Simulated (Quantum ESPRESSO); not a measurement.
# SnAs (Fm-3m): zone-centre phonons, part 2 of 2

Which modes does SnAs (Fm-3m) have at the zone centre?

Quantum ESPRESSO 7.5; DFT LDA, scalar-relativistic, plane waves, GBRV ultrasoft pseudopotentials.

So far. Step 2 (A first look): No gap opens on this mesh, so smearing is kept; the start stands at -0.076 GPa. Step 4 (Self-consistent run for the response): The cell stands at 0.012 GPa, close enough for phonons. The relaxed cell has a = 5.672 Å (conventional setting).

The database entry behind the starting cell differs from later determinations by our own check (an axis about 0.7 % short against later determinations), so it need not match the best structure at ambient conditions.

### Step 5. Zone-centre response

At q = 0 one unit cell holds all displacements; symmetry groups them into irreducible representations that are solved one by one. With smeared occupations no response to a homogeneous field can be asked.

ph.in reads:

```
phonons
&inputph
   prefix = 'x'
   outdir = './tmp'
   fildyn = 'g.dyn'
   tr2_ph = 1.0d-18
   alpha_mix(1) = 0.4
   nmix_ph = 8
/
0.000000000000 0.000000000000 0.000000000000
```

On the command line:

```bash
$ OMP_NUM_THREADS=1 mpirun -n 4 ph.x -nk 4 -in ph.in > ph.out
```

What it wrote:

```text
[banners, grids, parts of the stress and lines that vanish by symmetry left out]
[banner, memory and clock lines left out]
Program PHONON v.7.5

     ./tmp/x.save/

     IMPORTANT: XC functional enforced from input :
     Exchange-correlation= PZ
                           (   1   1   0   0   0   0   0)
     Any further DFT definition will be discarded
     Please, verify this is what you really want

     G-vector sticks info

     Reading collected, re-writing distributed wavefunctions in ./tmp/

     Number and degeneracy of irreps per q-point
       N         xq(1)         xq(2)         xq(3)   N irreps
       1   0.000000000   0.000000000   0.000000000       2
        3   3

     Calculation of q =    0.0000000   0.0000000   0.0000000

     phonons

     bravais-lattice index     =            0
     lattice parameter (alat)  =       7.5796  a.u.
     unit-cell volume          =     307.9133 (a.u.)^3
     number of atoms/cell      =            2
     number of atomic types    =            2
     kinetic-energy cut-off    =      40.0000  Ry
     charge density cut-off    =     240.0000  Ry
     convergence threshold     =      1.0E-18
     beta                      =       0.4000
     number of iterations used =            8
     Exchange-correlation= PZ
                           (   1   1   0   0   0   0   0)

     celldm(1)=    7.57963  celldm(2)=    0.00000  celldm(3)=    0.00000
     celldm(4)=    0.00000  celldm(5)=    0.00000  celldm(6)=    0.00000

     crystal axes: (cart. coord. in units of alat)
               a(1) = (  0.0000  0.7071  0.7071 )
               a(2) = (  0.7071  0.0000  0.7071 )
               a(3) = (  0.7071  0.7071  0.0000 )

     reciprocal axes: (cart. coord. in units 2 pi/alat)
               b(1) = ( -0.7071  0.7071  0.7071 )
               b(2) = (  0.7071 -0.7071  0.7071 )
               b(3) = (  0.7071  0.7071 -0.7071 )

     Atoms inside the unit cell:

     Cartesian axes

     site n.  atom      mass           positions (alat units)
        1  Sn    118.7100   tau(    1) = (    0.00000    0.00000    0.00000  )
        2  As     74.9216   tau(    2) = (    0.70711    0.70711    0.70711  )

     Computing dynamical matrix for
                    q = (   0.0000000   0.0000000   0.0000000 )

     49 Sym.Ops. (with q -> -q+G )

     G cutoff =  349.2586  (  19339 G-vectors)     FFT grid: ( 40, 40, 40)
     G cutoff =  232.8391  (  10489 G-vectors)  smooth grid: ( 32, 32, 32)

     number of k points=    47  Marzari-Vanderbilt smearing, width (Ry)=  0.0200
                       cart. coord. in units 2pi/alat
        k(    1) = (   0.0000000   0.0000000   0.0000000), wk =   0.0020000
        k(    2) = (   0.0707107   0.0707107  -0.0707107), wk =   0.0160000
        k(    3) = (   0.1414214   0.1414214  -0.1414214), wk =   0.0160000
        [... further k-points left out ...]

     PseudoPot. # 1 for Sn read from file:
     ./pseudo/Sn.upf
     Pseudo is Ultrasoft + core correction, Zval = 14.0
     Using radial grid of  891 points,  6 beta functions with:
                l(1) =   0
                l(2) =   0
                l(3) =   1
                l(4) =   1
                l(5) =   2
                l(6) =   2
     Q(r) pseudized with  8 coefficients,  rinner =    1.350   1.350   1.350
                                                       1.350   1.350

     PseudoPot. # 2 for As read from file:
     ./pseudo/As.upf
     Pseudo is Ultrasoft + core correction, Zval =  5.0
     Using radial grid of  875 points,  6 beta functions with:
                l(1) =   0
                l(2) =   0
                l(3) =   1
                l(4) =   1
                l(5) =   2
                l(6) =   2
     Q(r) pseudized with  8 coefficients,  rinner =    1.300   1.300   1.300
                                                       1.300   1.300

     Mode symmetry, O_h (m-3m)  point group:

     Atomic displacements:
     There are    2 irreducible representations

     Representation     1      3 modes -  To be done

     Representation     2      3 modes -  To be done

     Alpha used in Ewald sum =   2.4000

     Representation #   1 modes #   1   2   3

     Self-consistent Calculation
      iter #   1   av.it.:   5.4
      thresh= 1.000E-02 alpha_mix =  0.400 |ddv_scf|^2 =  5.170E-08
      iter #   2   av.it.:  13.9
      thresh= 2.274E-05 alpha_mix =  0.400 |ddv_scf|^2 =  1.225E-08
      iter #   3   av.it.:  14.2
      thresh= 1.107E-05 alpha_mix =  0.400 |ddv_scf|^2 =  8.817E-10
      iter #   4   av.it.:  14.8
      thresh= 2.969E-06 alpha_mix =  0.400 |ddv_scf|^2 =  2.815E-12
      iter #   5   av.it.:  15.1
      thresh= 1.678E-07 alpha_mix =  0.400 |ddv_scf|^2 =  3.356E-13
      iter #   6   av.it.:  15.3
      thresh= 5.793E-08 alpha_mix =  0.400 |ddv_scf|^2 =  9.337E-15
      iter #   7   av.it.:  15.2
      thresh= 9.663E-09 alpha_mix =  0.400 |ddv_scf|^2 =  9.826E-17
      iter #   8   av.it.:  15.1
      thresh= 9.913E-10 alpha_mix =  0.400 |ddv_scf|^2 =  1.538E-18
      iter #   9   av.it.:  14.9
      thresh= 1.240E-10 alpha_mix =  0.400 |ddv_scf|^2 =  1.267E-19

     End of self-consistent calculation

     Convergence has been achieved

     Representation #   2 modes #   4   5   6

     Self-consistent Calculation
      iter #   1   av.it.:   8.1
      thresh= 1.000E-02 alpha_mix =  0.400 |ddv_scf|^2 =  2.709E-06
      iter #   2   av.it.:  13.7
      thresh= 1.646E-04 alpha_mix =  0.400 |ddv_scf|^2 =  1.647E-07
      iter #   3   av.it.:  14.8
      thresh= 4.058E-05 alpha_mix =  0.400 |ddv_scf|^2 =  3.073E-09
      iter #   4   av.it.:  14.9
      thresh= 5.543E-06 alpha_mix =  0.400 |ddv_scf|^2 =  1.220E-10
      iter #   5   av.it.:  15.4
      thresh= 1.105E-06 alpha_mix =  0.400 |ddv_scf|^2 =  6.325E-13
      iter #   6   av.it.:  14.8
      thresh= 7.953E-08 alpha_mix =  0.400 |ddv_scf|^2 =  1.057E-13
      iter #   7   av.it.:  15.3
      thresh= 3.251E-08 alpha_mix =  0.400 |ddv_scf|^2 =  8.978E-17
      iter #   8   av.it.:  15.3
      thresh= 9.475E-10 alpha_mix =  0.400 |ddv_scf|^2 =  1.811E-17
      iter #   9   av.it.:  15.6
      thresh= 4.255E-10 alpha_mix =  0.400 |ddv_scf|^2 =  6.594E-20

     End of self-consistent calculation

     Convergence has been achieved

     Number of q in the star =    1
     List of q in the star:
          1   0.000000000   0.000000000   0.000000000

     Diagonalizing the dynamical matrix

     q = (    0.000000000   0.000000000   0.000000000 )

 **************************************************************************
     freq (    1) =      -0.237948 [THz] =      -7.937087 [cm-1]
     freq (    2) =      -0.237948 [THz] =      -7.937087 [cm-1]
     freq (    3) =      -0.237948 [THz] =      -7.937087 [cm-1]
     freq (    4) =       2.703402 [THz] =      90.175786 [cm-1]
     freq (    5) =       2.703402 [THz] =      90.175786 [cm-1]
     freq (    6) =       2.703402 [THz] =      90.175786 [cm-1]
 **************************************************************************

     Mode symmetry, O_h (m-3m)  point group:

     freq (   1-   3) =         -7.9  [cm-1]   --> T_1u G_15  G_4- I
     freq (   4-   6) =         90.2  [cm-1]   --> T_1u G_15  G_4- I
```

Run time: 57 s. Hardware: 4 MPI ranks of Arm Neoverse V2, shared host.

This step gave:

```
largest acoustic frequency at the zone centre before the sum rule : -7.94 cm⁻¹
highest optical zone-centre mode (no LO-TO term)                  : 90.18 cm⁻¹
lowest optical zone-centre mode                                   : 90.18 cm⁻¹
```

The acoustic modes at Γ come out as far as 7.9 cm⁻¹ from zero, where they should vanish, a small numerical error.

### Step 6. Modes with the sum rule

A rigid shift of the crystal must cost nothing, but grids and finite bases break this; the acoustic sum rule is imposed before the matrix is diagonalised again.

dynmat.in reads:

```
&input
   fildyn = 'g.dyn'
   asr = 'simple'
   fileig = 'dynmat.eig'
/
```

On the command line:

```bash
$ dynmat.x -in dynmat.in > dynmat.out
```

What it wrote:

```text
[banner, memory and clock lines left out]
Program DYNMAT v.7.5

     Reading Dynamical Matrix from file g.dyn
     ...Force constants read
     ...epsilon and Z* not read (not found on file)
     A direction for q was not specified:TO-LO splitting will be absent

     Polarizability (A^3 units)
     multiply by 1.000000 for Clausius-Mossotti correction
         0.000000    0.000000    0.000000
         0.000000    0.000000    0.000000
         0.000000    0.000000    0.000000

     IR activities are in (D/A)^2/amu units

# mode   [cm-1]    [THz]      IR
    1     -0.00   -0.0000    0.0000
    2      0.00    0.0000    0.0000
    3      0.00    0.0000    0.0000
    4     90.48    2.7125    0.0000
    5     90.48    2.7125    0.0000
    6     90.48    2.7125    0.0000
```

It took 0.47 s on 1 thread.

Read from the output:

* highest optical zone-centre mode (no LO-TO term): 90.48 cm⁻¹
* lowest optical zone-centre mode: 90.48 cm⁻¹

Unit eigenvectors of the mass-weighted matrix after the sum rule; no LO-TO term. Modes at Γ, with each element's share of the kinetic energy:

| mode | frequency (cm⁻¹) | symmetry | Sn % | As % |
| --- | --- | --- | --- | --- |
| 1 | 0.0 | acoustic | 61 | 39 |
| 2 | 0.0 | acoustic | 61 | 39 |
| 3 | 0.0 | acoustic | 61 | 39 |
| 4 | 90.5 | T1u | 39 | 61 |
| 5 | 90.5 | T1u | 39 | 61 |
| 6 | 90.5 | T1u | 39 | 61 |

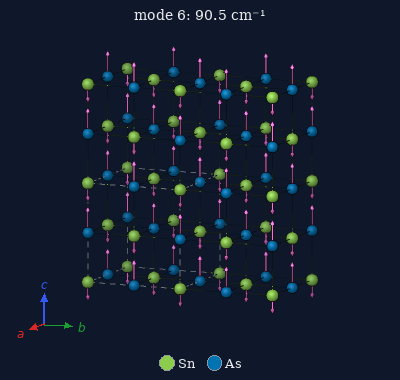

Displacement patterns of mode 6 at Γ; arrows are exaggerated. 1×2×2 conventional cells are drawn. Some periodic images of atoms are drawn too.

The rule moves no optical mode by more than 0.4 cm⁻¹.

### Step 7. What came out

* space group after relaxation: Fm-3m
* volume per atom: 22.8 Å³
* highest optical zone-centre mode (no LO-TO term): 90.5 cm⁻¹
* imaginary optical modes at the zone centre (no q mesh in this session): none

In words: At the LDA level the optical modes of SnAs (Fm-3m) at the zone centre lie at 90 cm⁻¹. Left out of this account: PBE with GBRV ultrasoft, since it is gradient-corrected and no frozen-mode check or second program bears its response out. What is said of the levels holds for those shown. These are harmonic frequencies at zero temperature: anharmonic shifts and linewidths and thermal expansion are left out. In a metal the frequencies hang on the k mesh and the smearing, most of all near Kohn anomalies. The runs are without spin polarisation, although the cell has an odd electron count or an open d or f shell, so a magnetic state was not tested.

[Host names and launcher messages were left out of these logs when they were recorded.]

[Logs are printed without paths, hosts, clocks, repeated set-up lines and the standing remarks that a program may print on its own settings, such as how far it seeks lower states.]

[Hosts, paths, dates, database ids (printed as entryN), source tags and the programs' standing remarks are cut or masked in the printed files.]
